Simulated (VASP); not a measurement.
## Single-point calculation of LaH3

LaH3 (Fm-3m, 4 atoms in the cell), computed with Kohn-Sham DFT of a periodic cell, LDA, VASP PAW LDA potentials, recommended, no spin polarisation (VASP 6.6.1).

The structure derives from a Materials Project entry. It belongs to a series of runs on one base structure; here: grid = ENCUT=250 k=2x2x2 ISMEAR=0 SIGMA=0.05 PREC=Accurate EDIFF=1e-06 LREAL=False ADDGRID=False LASPH=True.

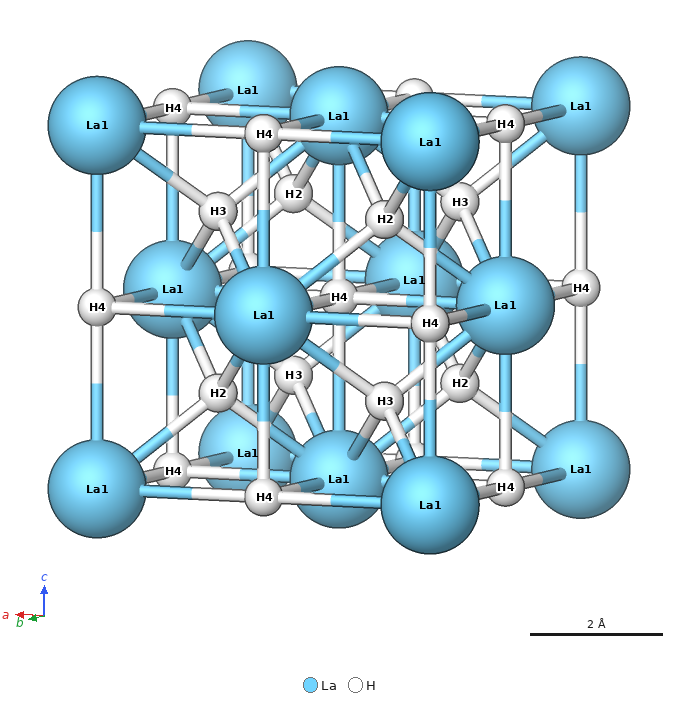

**Figure 1.** The structure as given in the input (ball-and-stick view of the cell 4 times as large as that of the calculation, set on its symmetry axes, seen at an oblique angle; atoms are numbered from 1 in the order of the input).

INCAR
```
PREC = Accurate
ENCUT = 250
EDIFF = 1E-6
ISMEAR = 0
SIGMA = 0.05
LREAL = F
LASPH = T
NELM = 100
ALGO = Normal
ISIF = 2
LWAVE = F
LCHARG = F
GGA = CA
NBANDS = 15
ADDGRID = F
```

KPOINTS
```
regular mesh
0
Gamma
  2 2 2
```

POSCAR
```
LaH3
1.0
    0.0000000000      2.7864794500      2.7864794500
    2.7864794500      0.0000000000      2.7864794500
    2.7864794500      2.7864794500      0.0000000000
La H
1 3
Direct
    0.0000000000      0.0000000000      0.0000000000
    0.2500000000      0.2500000000      0.2500000000
    0.7500000000      0.7500000000      0.7500000000
    0.5000000000      0.5000000000      0.5000000000
```

Machine: 1 thread of Intel Xeon (Sapphire Rapids), 192 GiB of memory available, shared host.

Run as:
```bash
cat potpaw_LDA.64/La/POTCAR potpaw_LDA.64/H/POTCAR > POTCAR
mpirun -np 1 vasp_std > vasp.out
```

OSZICAR
```
N       E                     dE             d eps       ncg     rms          rms(c)
DAV:   1     0.647503175931E+02    0.64750E+02   -0.32677E+03    90   0.713E+02
DAV:   2    -0.122774948860E+02   -0.77028E+02   -0.71567E+02    90   0.162E+02
DAV:   3    -0.177847288131E+02   -0.55072E+01   -0.54315E+01   112   0.525E+01
DAV:   4    -0.182126044591E+02   -0.42788E+00   -0.41497E+00   158   0.130E+01
DAV:   5    -0.182220982229E+02   -0.94938E-02   -0.94891E-02   128   0.188E+00    0.582E+00
DAV:   6    -0.175860821643E+02    0.63602E+00   -0.17830E+00   135   0.551E+00    0.242E+00
DAV:   7    -0.174634099262E+02    0.12267E+00   -0.14879E-01   120   0.209E+00    0.113E+00
DAV:   8    -0.174448196179E+02    0.18590E-01   -0.66636E-02   121   0.130E+00    0.337E-01
DAV:   9    -0.174447746579E+02    0.44960E-04   -0.67043E-03   120   0.411E-01    0.802E-02
DAV:  10    -0.174445169717E+02    0.25769E-03   -0.86258E-04   127   0.196E-01    0.239E-02
DAV:  11    -0.174445059868E+02    0.10985E-04   -0.63675E-05   135   0.473E-02    0.113E-02
DAV:  12    -0.174445042361E+02    0.17507E-05   -0.69916E-06   104   0.157E-02    0.186E-03
DAV:  13    -0.174445042969E+02   -0.60853E-07   -0.87231E-07    82   0.630E-03
   1 F= -.17444504E+02 E0= -.17437226E+02  d E =-.145560E-01
```

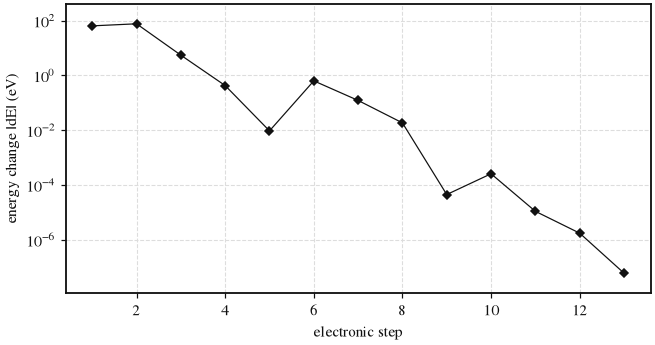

**Figure 2.** Convergence of the self-consistent field: energy change |dE| against the electronic step. It takes 13 electronic steps. The density is held fixed in the first few steps, and dE rises again when its update begins.

Parts of OUTCAR
```
PREC = Accurate
   ENCUT = 250
   EDIFF = 1E-6
   ISMEAR = 0
   LREAL = F
   LASPH = T
   NELM = 100
   ISIF = 2
   GGA = CA

 Found      3 irreducible k-points:

 Following reciprocal coordinates:
            Coordinates               Weight
  0.000000  0.000000  0.000000      1.000000
  0.500000  0.000000  0.000000      4.000000
  0.500000  0.500000  0.000000      3.000000
   k-points           NKPTS =      3   k-points in BZ     NKDIM =      3   number of bands    NBANDS=     15
   number of dos      NEDOS =    301   number of ions     NIONS =      4
   total plane-waves  NPLWV =   8000
   dimension x,y,z NGX =    20 NGY =   20 NGZ =   20
   dimension x,y,z NGXF=    40 NGYF=   40 NGZF=   40
   ions per type =               1   3
   NGX,Y,Z   is equivalent  to a cutoff of   8.44,  8.44,  8.44 a.u.
   NGXF,Y,Z  is equivalent  to a cutoff of  16.87, 16.87, 16.87 a.u.
 SYSTEM =  unknown system
   PREC   = accura    normal or accurate (medium, high low for compatibility)
   ISTART =      0    job   : 0-new  1-cont  2-samecut
   ICHARG =      2    charge: 1-file 2-atom 10-const
   ISPIN  =      1    spin polarized calculation?
   LNONCOLLINEAR =      F non collinear calculations
   LSORBIT =      F    spin-orbit coupling
   LASPH  =      T    aspherical Exc in radial PAW
   ENCUT  =  250.0 eV  18.37 Ry    4.29 a.u.   5.08  5.08  5.08*2*pi/ulx,y,z
   NELM   =    100;   NELMIN=  2; NELMDL= -5     # of ELM steps
   EDIFF  = 0.1E-05   stopping-criterion for ELM
   LREAL  =      F    real-space projection
   EDIFFG = 0.1E-04   stopping-criterion for IOM
   NSW    =      0    number of steps for IOM
   IBRION =     -1    ionic relax: 0-MD 1-quasi-New 2-CG
   NFREE  =      0    steps in history (QN), initial steepest desc. (CG)
   ISIF   =      2    stress and relaxation
   ISYM   =      2    0-nonsym 1-usesym 2-fastsym
   POTIM  = 0.5000    time-step for ionic-motion
   TEBEG  =    0.0;   TEEND  =   0.0 temperature during run
   PSTRESS=    0.0 pullay stress
   NELECT =      14.0000    total number of electrons
   NUPDOWN=      -1.0000    fix difference up-down
   EMIN   =  10.00;   EMAX   =-10.00  energy-range for DOS
   EFERMI =   0.00;   METHOD = LEGACY
   ISMEAR =     0;   SIGMA  =   0.05  broadening in eV -4-tet -1-fermi 0-gaus
   EFERMI_NEDOS =   21; number of points for ismear=-14 and -15
   IALGO  =     38    algorithm
   IMIX   =      4    mixing-type and parameters
     AMIX     =   0.40;   BMIX     =  1.00
     AMIX_MAG =   1.60;   BMIX_MAG =  1.00
  volume/ion in A,a.u.               =      10.82        73.00
  Fermi-wavevector in a.u.,A,eV,Ry     =   1.123876  2.123817 17.185477  1.263097
  Thomas-Fermi vector in A             =   2.260545
   LORBIT       =      0    0 simple, 1 ext, 2 COOP (PROOUT), +10 PAW based schemes
   GGA     = CA    functional components
   LHFCALC =     F    Hartree Fock is set to
   AEXX    =    0.0000 exact exchange contribution
   IVDW    =     0    specifies the selected vdW correction
   LEPSILON=     F    determine dielectric tensor
   LRPA    =     F    only Hartree local field effects (RPA)
 non-spin polarized calculation
 Gauss-broadening in eV      SIGMA  =   0.05
  energy-cutoff  :      250.00
  volume of cell :       43.27
 maximum number of plane-waves:       392
   NGX = 11   NGY = 11   NGZ = 11

 number of electron      13.9999996 magnetization

 Free energy of the ion-electron system (eV)
  ---------------------------------------------------
  ext. energy  EPLUGINS =         0.00000000
  ---------------------------------------------------
  free energy    TOTEN  =       -17.44450430 eV

  energy without entropy =      -17.42994825  energy(sigma->0) =      -17.43722628

 E-fermi :   7.6520     XC(G=0): -10.2845     alpha+bet :-15.0059

 val. band max:        5.5688696715   @ k =   0.5000   0.0000   0.0000
 cond. band min:       7.6926590032   @ k =   0.5000   0.0000   0.0000
 fundamental gap:      2.1237893317
 Fermi energy:         7.6519880665

 k-point     1 :       0.0000    0.0000    0.0000
  band No.  band energies     occupation
      1     -25.4644      2.00000
      2      -8.7853      2.00000
      3      -8.7853      2.00000
      4      -8.7853      2.00000
      5      -0.4065      2.00000
      6       4.8259      2.00000
      7       7.8757      0.00000
      8       7.8757      0.00000
      9       7.8757      0.00000
     10       8.1689      0.00000
     11       9.0130      0.00000
     12       9.0130      0.00000
     13       9.0130      0.00000
     14       9.6487      0.00000
     15       9.6487      0.00000

 k-point     2 :       0.5000    0.0000    0.0000
  band No.  band energies     occupation
      1     -25.3311      2.00000
      2     -10.0012      2.00000
      3      -8.9167      2.00000
      4      -8.9167      2.00000
      5       1.6539      2.00000
      6       3.6323      2.00000
      7       5.5689      2.00000
      8       7.6927      0.25000
      9       7.6927      0.25000
     10       9.1046      0.00000
     11       9.1046      0.00000
     12       9.5367      0.00000
     13       9.5367      0.00000
     14       9.5384      0.00000
     15       9.6641      0.00000

 k-point     3 :       0.5000    0.5000    0.0000
  band No.  band energies     occupation
      1     -25.2881      2.00000
      2      -9.9324      2.00000
      3      -9.1533      2.00000
      4      -9.1533      2.00000
      5       2.0876      2.00000
      6       2.0947      2.00000
      7       4.7109      2.00000
      8       9.0731      0.00000
      9       9.0731      0.00000
     10       9.2200      0.00000
     11       9.4591      0.00000
     12       9.4591      0.00000
     13       9.4593      0.00000
     14       9.7263      0.00000
     15      12.1289      0.00000

------------------------ aborting loop because EDIFF is reached ----------------------------------------

  FORCE on cell =-STRESS in cart. coord.  units (eV):
  Direction    XX          YY          ZZ          XY          YZ          ZX
  --------------------------------------------------------------------------------------
  -------------------------------------------------------------------------------------
  Total       -0.5666259     -0.5666259     -0.5666259      0.0000000      0.0000000     -0.0000000
  in kB      -20.9801936    -20.9801936    -20.9801936      0.0000000      0.0000000     -0.0000000
  external PRESSURE =     -20.9801936 kB  Pullay stress =       0.0000000 kB

 VOLUME and BASIS-vectors are now :
 -----------------------------------------------------------------------------
  energy-cutoff  :      250.00
  volume of cell :       43.27
      direct lattice vectors                 reciprocal lattice vectors
     0.000000000  2.786479450  2.786479450    -0.179437892  0.179437892  0.179437892
     2.786479450  0.000000000  2.786479450     0.179437892 -0.179437892  0.179437892
     2.786479450  2.786479450  0.000000000     0.179437892  0.179437892 -0.179437892

 POSITION                                       TOTAL-FORCE (eV/Angst)
 -----------------------------------------------------------------------------------
      0.00000      0.00000      0.00000         0.000000      0.000000      0.000000
      1.39324      1.39324      1.39324         0.000000      0.000000      0.000000
      4.17972      4.17972      4.17972        -0.000000     -0.000000     -0.000000
      2.78648      2.78648      2.78648         0.000000      0.000000      0.000000
 -----------------------------------------------------------------------------------
    total drift:                                0.000000     -0.000000      0.000000

  FREE ENERGIE OF THE ION-ELECTRON SYSTEM (eV)
  ---------------------------------------------------
  free  energy   TOTEN  =       -17.4445042969 eV

  energy  without entropy=      -17.4299482542  energy(sigma->0) =      -17.43722628
```

CONTCAR
```
LaH3
   1.00000000000000
     0.0000000000000000    2.7864794499999999    2.7864794499999999
     2.7864794499999999    0.0000000000000000    2.7864794499999999
     2.7864794499999999    2.7864794499999999    0.0000000000000000
  La              H
     1     3
Direct
     0.0000000000000000    0.0000000000000000    0.0000000000000000
     0.2500000000000000    0.2500000000000000    0.2500000000000000
     0.7500000000000000    0.7500000000000000    0.7500000000000000
     0.5000000000000000    0.5000000000000000    0.5000000000000000

  0.00000000E+00  0.00000000E+00  0.00000000E+00
  0.00000000E+00  0.00000000E+00  0.00000000E+00
  0.00000000E+00  0.00000000E+00  0.00000000E+00
  0.00000000E+00  0.00000000E+00  0.00000000E+00
```

Summary

```json
{"quantity": "outcome", "value": "converged"}
{"quantity": "space group (tolerance 0.01 Å)", "value": "Fm-3m (225)"}
{"quantity": "electrons treated", "value": "14"}
{"quantity": "free energy", "value": "−17.4445 eV"}
{"quantity": "Fermi energy", "value": "7.652 eV"}
{"quantity": "gap on the k-point mesh", "value": "none (metallic)"}
{"quantity": "pressure", "value": "−2.10 GPa"}
{"quantity": "largest force (length of the vector)", "value": "under 0.001 eV/Å"}
{"quantity": "wall time", "value": "5.5 s (CPU time 1.6 s; the host was busy)"}
{"quantity": "peak memory", "value": "0.11 GiB"}
```

Notes

Settings chosen away from the usual ones: grid = ENCUT=250 k=2x2x2 ISMEAR=0 SIGMA=0.05 PREC=Accurate EDIFF=1e-06 LREAL=False ADDGRID=False LASPH=True. The settings depart from the standard set-up of this series, which can bear on the numbers.
